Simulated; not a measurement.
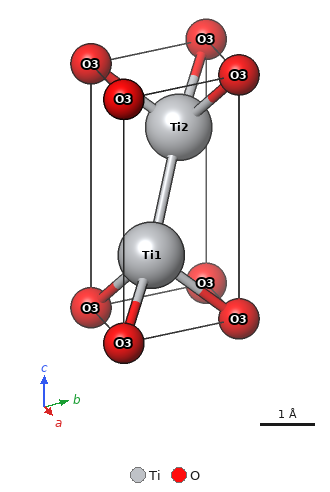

Figure 1. The input geometry (ball-and-stick view of the cell of the calculation, seen slightly off an axis; atoms are numbered from 1 in the order of the input).

Single-point calculation of Ti₂O

The run: single-point calculation of Ti₂O (P-3m1, 3 atoms in the cell). Method and program: DFT r2SCAN, scalar-relativistic, plane waves, PAW, no spin polarisation.

The structure derives from an entry of the Crystallography Open Database. It belongs to a series of runs on one base structure; here: the database's cell and atoms. Figures and captions count atoms from 1; the log counts them from 0 in places.

## The input
```yaml
crystal:
  lattice:
    - [2.9193980238, 0.0, 0.0]
    - [-1.4596990119, 2.5282728524, 0.0]
    - [0.0, 0.0, 4.713]
  atoms:
    - { symbol: Ti, position: [0.6666666667, 0.3333333333, 0.27874] }
    - { symbol: Ti, position: [0.3333333333, 0.6666666667, 0.72126] }
    - { symbol: O, position: [0.0, 0.0, 0.0] }
basis:
  ecutwfc: 500
kpoints:
  mp_grid: { grid: [18, 18, 10] }
hamiltonian:
  xc: r2scan
scf:
  occupations: { method: gaussian, width: 0.1 }
output:
  forces: true
  stress: true
  eigenvalues: true
  populations: true
```

Machine: 1 thread of Arm Neoverse V1, 24 GiB of memory available, shared host.

Launch command:
```bash
dft run input.yaml --threads 1 --pin off --max-ram 2560MiB --backend cpu --events-out ev --progress --plain --runs-dir out
```

## Output
```
Engine: dft, aarch64-unknown-linux-gnu
Pseudopotentials: kind: paw
Pseudopotential: Ti, paw, valence charge 12, recommended cutoff 500 eV (meta_gga), Ti.paw
Pseudopotential: O, paw, valence charge 6, recommended cutoff 500 eV (meta_gga), O.paw
Functional definition: r2SCAN
  parameter k0 = 0.174
  parameter k1 = 0.065
  parameter a1 = 4.9479
  exchange = r2scan_x(k0 = k0, k1 = k1, a1 = a1)
  correlation = r2scan_c
Crystal: 3 atoms, lattice volume = 34.787 Å³
Basis set: ecut = 500 eV, 881 PW (Γ), exchange–correlation on 96×96×144 points (64 copies of the dense FFT grid, shifted against one another)
Bands: 19, of which v1, the nominal top of the filled ones, is band 15 counted from 1 (14 counted from 0)
Symmetry: 12 space group operations
Space group: P-3m1 (ITA 164), of the structure as read, at distance tolerance 3.3e-5 Å
k-points: 330 of 3240
Non-local potential: Ti, projectors of the file, l = 0: 3, l = 1: 2, l = 2: 3, l = 3: 1
Non-local potential: O, projectors of the file, l = 0: 2, l = 1: 2, l = 2: 1
PAW form: soft (Blöchl's): semilocal exchange-correlation on the pseudo side does not see the compensation charge
PAW frozen core: Ti, regenerated for the run's functional (the file was generated under x = pbe(κ = 0.804, μ = 0.2195149727645171), c = pbe(β = 0.06672455060314922))
PAW frozen core: O, regenerated for the run's functional (the file was generated under x = pbe(κ = 0.804, μ = 0.2195149727645171), c = pbe(β = 0.06672455060314922))
PAW one-centre angular grid: Ti, 590 points (default); XC on 160 Gauss nodes
PAW one-centre angular grid: O, 302 points (default); XC on 160 Gauss nodes
Initial density: superposition of atomic densities (neutral atoms: chi_scale 0, normalization atom), corrected by the library's trained network
Initial wavefunctions: pseudopotential atomic-orbital guess
Functional: x = r2scan, c = r2scan; τ floored in thin density (d = 2e-4 eV/Å³)
SCF iter   1: F=—  HF=-5580.480939 eV  |F-HF|=—  |Δ(HF+E_count)|=         —  Δρ=2.06e-2  dr2=1.42e-1  dr2_τ=1.09e-1  ethr=1.77e-3  ⟨swp⟩=4.2  Hψ=23718  notcnv=0
preconditioner: auto → none  [metal: Δε(μ)=0.006 eV  Ē_g=8.880 eV  σ=0.100 eV  W_gap=0.03  n_scr=8 (ndim 8)  ℏωp=23.6 eV  f_vac=0.000  D(μ)=0.76/eV (n_scr^D=2)  sad-step TF]
SCF iter   2: F=—  HF=-5580.606585 eV  |F-HF|=—  |Δ(HF+E_count)|=   1.26e-1  Δρ=8.76e-3  dr2=2.76e-2  dr2_τ=2.09e-3  ethr=4.73e-4  ⟨swp⟩=2.0  Hψ=12539  notcnv=0  defer=1
SCF iter   3: F=—  HF=-5580.607054 eV  |F-HF|=—  |Δ(HF+E_count)|=   4.69e-4  Δρ=3.50e-3  dr2=5.96e-3  dr2_τ=4.22e-4  ethr=9.20e-5  ⟨swp⟩=2.0  Hψ=10877  notcnv=0  defer=1
SCF iter   4: F=—  HF=-5580.606663 eV  |F-HF|=—  |Δ(HF+E_count)|=   3.91e-4  Δρ=2.64e-3  dr2=2.15e-3  dr2_τ=2.49e-4  ethr=1.99e-5  ⟨swp⟩=2.0  Hψ=9697  notcnv=0  defer=1
SCF iter   5: F=—  HF=-5580.606476 eV  |F-HF|=—  |Δ(HF+E_count)|=   1.87e-4  Δρ=8.14e-4  dr2=2.66e-4  dr2_τ=1.77e-5  ethr=7.18e-6  ⟨swp⟩=1.3  Hψ=9009  notcnv=0
SCF iter   6: F=—  HF=-5580.606473 eV  |F-HF|=—  |Δ(HF+E_count)|=   2.17e-6  Δρ=2.73e-4  dr2=2.15e-5  dr2_τ=1.13e-6  ethr=8.88e-7  ⟨swp⟩=2.2  Hψ=8538  notcnv=0
SCF iter   7: F=—  HF=-5580.606483 eV  |F-HF|=—  |Δ(HF+E_count)|=   9.58e-6  Δρ=4.15e-5  dr2=6.68e-7  dr2_τ=6.09e-8  ethr=7.18e-8  ⟨swp⟩=2.4  Hψ=9921  notcnv=0
SCF iter   8: F=-5580.606483 eV  HF=-5580.606483 eV  |F-HF|=1.14e-8  |Δ(HF+E_count)|=   1.02e-7  Δρ=6.80e-6  dr2=1.92e-8  dr2_τ=7.25e-10  ethr=3.33e-10  ⟨swp⟩=5.6  Hψ=25786  notcnv=0
SCF 1 converged in 8 iterations: F = -5580.606483 eV  dr2 = 1.92e-8
  greatest PAW one-centre occupation: 1.002 electrons in one spin orbital (limit 2), on the Ti atom at site 1 (counted from 0), in its partial waves of l = 1
```

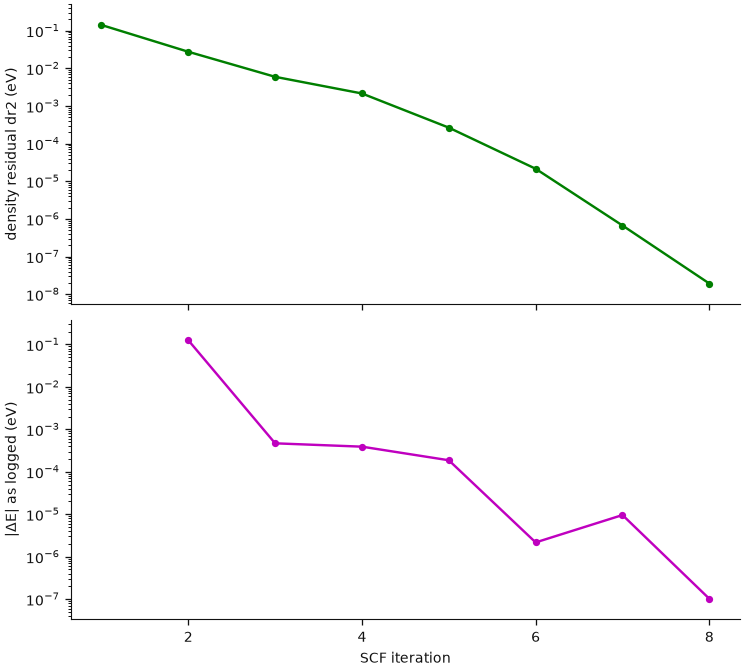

Figure 2. Convergence of the self-consistent field: density residual dr2 and size of the energy change against the SCF iteration. The residual falls at every step.

```
SCF converged after 8 iterations
Free energy (F): -5580.606483 eV
Harris-Foulkes:  -5580.606483 eV  (|F-HF|=1.14e-8)
Internal energy: -5580.602558 eV  (E = F + TS)
E sigma→0 (E₀):  -5580.604520 eV
Entropy (-TS):   -0.003925 eV (-1.308 meV/atom)
Fermi energy:    16.282128 eV
--- Per-component energies (eV) ---
  E_band       = -266.084506
  E_kinetic    = 728.536708
  E_local      = -1662.684046  (includes V_loc(G=0)·N_el)
  E_nonlocal   = 61.305741
  E_hartree    = 677.435774
  E_xc         = -262.485890
  E_vxc        = -375.484729  (∫ρ·V_xc dr)
  E_paw        = -2273.816645  (= ΣΔE_a)
  E_vpaw       = -397.520309  (= ΣTr[D̂ρ^β])
  E_aug_tail   = 0.001199  (compensation charges beyond the density's cutoff)
  E_vtau       = 24.887577  (kinetic-family band-sum trace: ∫τ·v_τ [+ j·A + Jᵃ·Aᵃ] dr)
  E_ewald      = -2848.356544
  E_core_change = -0.538855  (= ΣΔE_core)
  E_smearing   = -0.003925  (= −TS)
  E_closure    = -0.000000  (closes the sum)
  Σ components = -5580.606483   (vs F -5580.606483, Δ=0.00e0)
--- Forces (eV/Å), atoms counted from 1 ---
  atom   1  Ti    -0.00000000     0.00000000    -1.04885174
  atom   2  Ti     0.00000000    -0.00000000     1.04885174
  atom   3  O      0.00000000    -0.00000000     0.00000000
  max |Σ_I F_I| component: 1.48e-31 eV/Å
--- Stress (GPa, compression-positive) ---
        6.418082       0.000000      -0.000000
        0.000000       6.418082      -0.000000
       -0.000000       0.000000      14.219932
  P = ⅓ Tr σ = 9.0187 GPa (90.187 kbar)
--- Band table (eV; the first three rows and the last of 330) ---
  k-point 0: bands = ["-43.3836", "-43.1961", "-19.0796", "-18.2781", "-18.2781", "-18.1620", "-18.1508", "-18.1508", "-6.2631", "8.1917", "10.0222", "10.0222", "12.1314", "15.6289", "16.6578", "16.7208", "16.7208", "17.2145", "17.2145"]
  k-point 1: bands = ["-43.3810", "-43.1988", "-19.0606", "-18.2771", "-18.2771", "-18.1838", "-18.1519", "-18.1519", "-6.2558", "8.1335", "10.0131", "10.0131", "12.2626", "15.5086", "16.7172", "16.7172", "16.7887", "17.1916", "17.1916"]
  k-point 2: bands = ["-43.3738", "-43.2062", "-19.0058", "-18.2741", "-18.2741", "-18.2460", "-18.1548", "-18.1548", "-6.2365", "7.9917", "9.9898", "9.9898", "12.6175", "15.2511", "16.6351", "16.6351", "17.0639", "17.3120", "17.3120"]
  k-point 329: bands = ["-43.1948", "-43.1948", "-18.8060", "-18.8060", "-18.6894", "-18.5760", "-18.2558", "-18.2558", "-5.7160", "8.2343", "8.2343", "8.9391", "14.4166", "15.1697", "15.1697", "17.7397", "17.7397", "18.0411", "19.1363"]
--- Löwdin populations: 3 sites ---
  site symbol       q [e]
     0     Ti     11.4869
     1     Ti     11.4869
     2      O      6.7701
  spilling = 0.008537 (of n_electrons = 30.000000)
```

## File populations.tsv
```
# site	symbol	l	j	q
# orbitals = lowdin
# n_electrons = 30.000000
# spilling = 0.008537
0	Ti	0_3S	-	1.908911
0	Ti	0_4S	-	0.704149
0	Ti	1_3P	-	5.988162
0	Ti	2_3D	-	2.885697
1	Ti	0_3S	-	1.908911
1	Ti	0_4S	-	0.704149
1	Ti	1_3P	-	5.988162
1	Ti	2_3D	-	2.885697
2	O	0_2S	-	1.750492
2	O	1_2P	-	5.019569
```

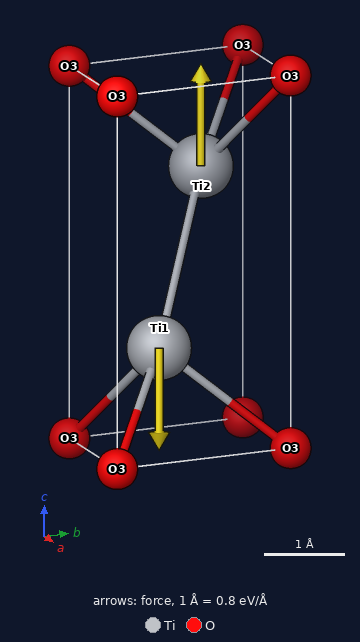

Figure 3. Forces on the atoms as yellow arrows (ball-and-stick view of the cell of the calculation, seen slightly off an axis; atoms are numbered from 1 in the order of the input). The largest act on Ti1, Ti2 (1.05 eV/Å). The geometry is not a stationary point of this energy.

## Key numbers

| quantity | value |
| --- | --- |
| outcome | converged |
| space group (tolerance 0.01 Å) | P-3m1 (164) |
| electrons treated | 30 |
| free energy | −5580.6065 eV |
| Fermi energy | 16.282 eV |
| gap on the k-point mesh | none (metallic) |
| pressure | 9.02 GPa |
| largest force (length of the vector) | 1.049 eV/Å |
| wall time | 32 s |
| peak memory | 0.57 GiB |
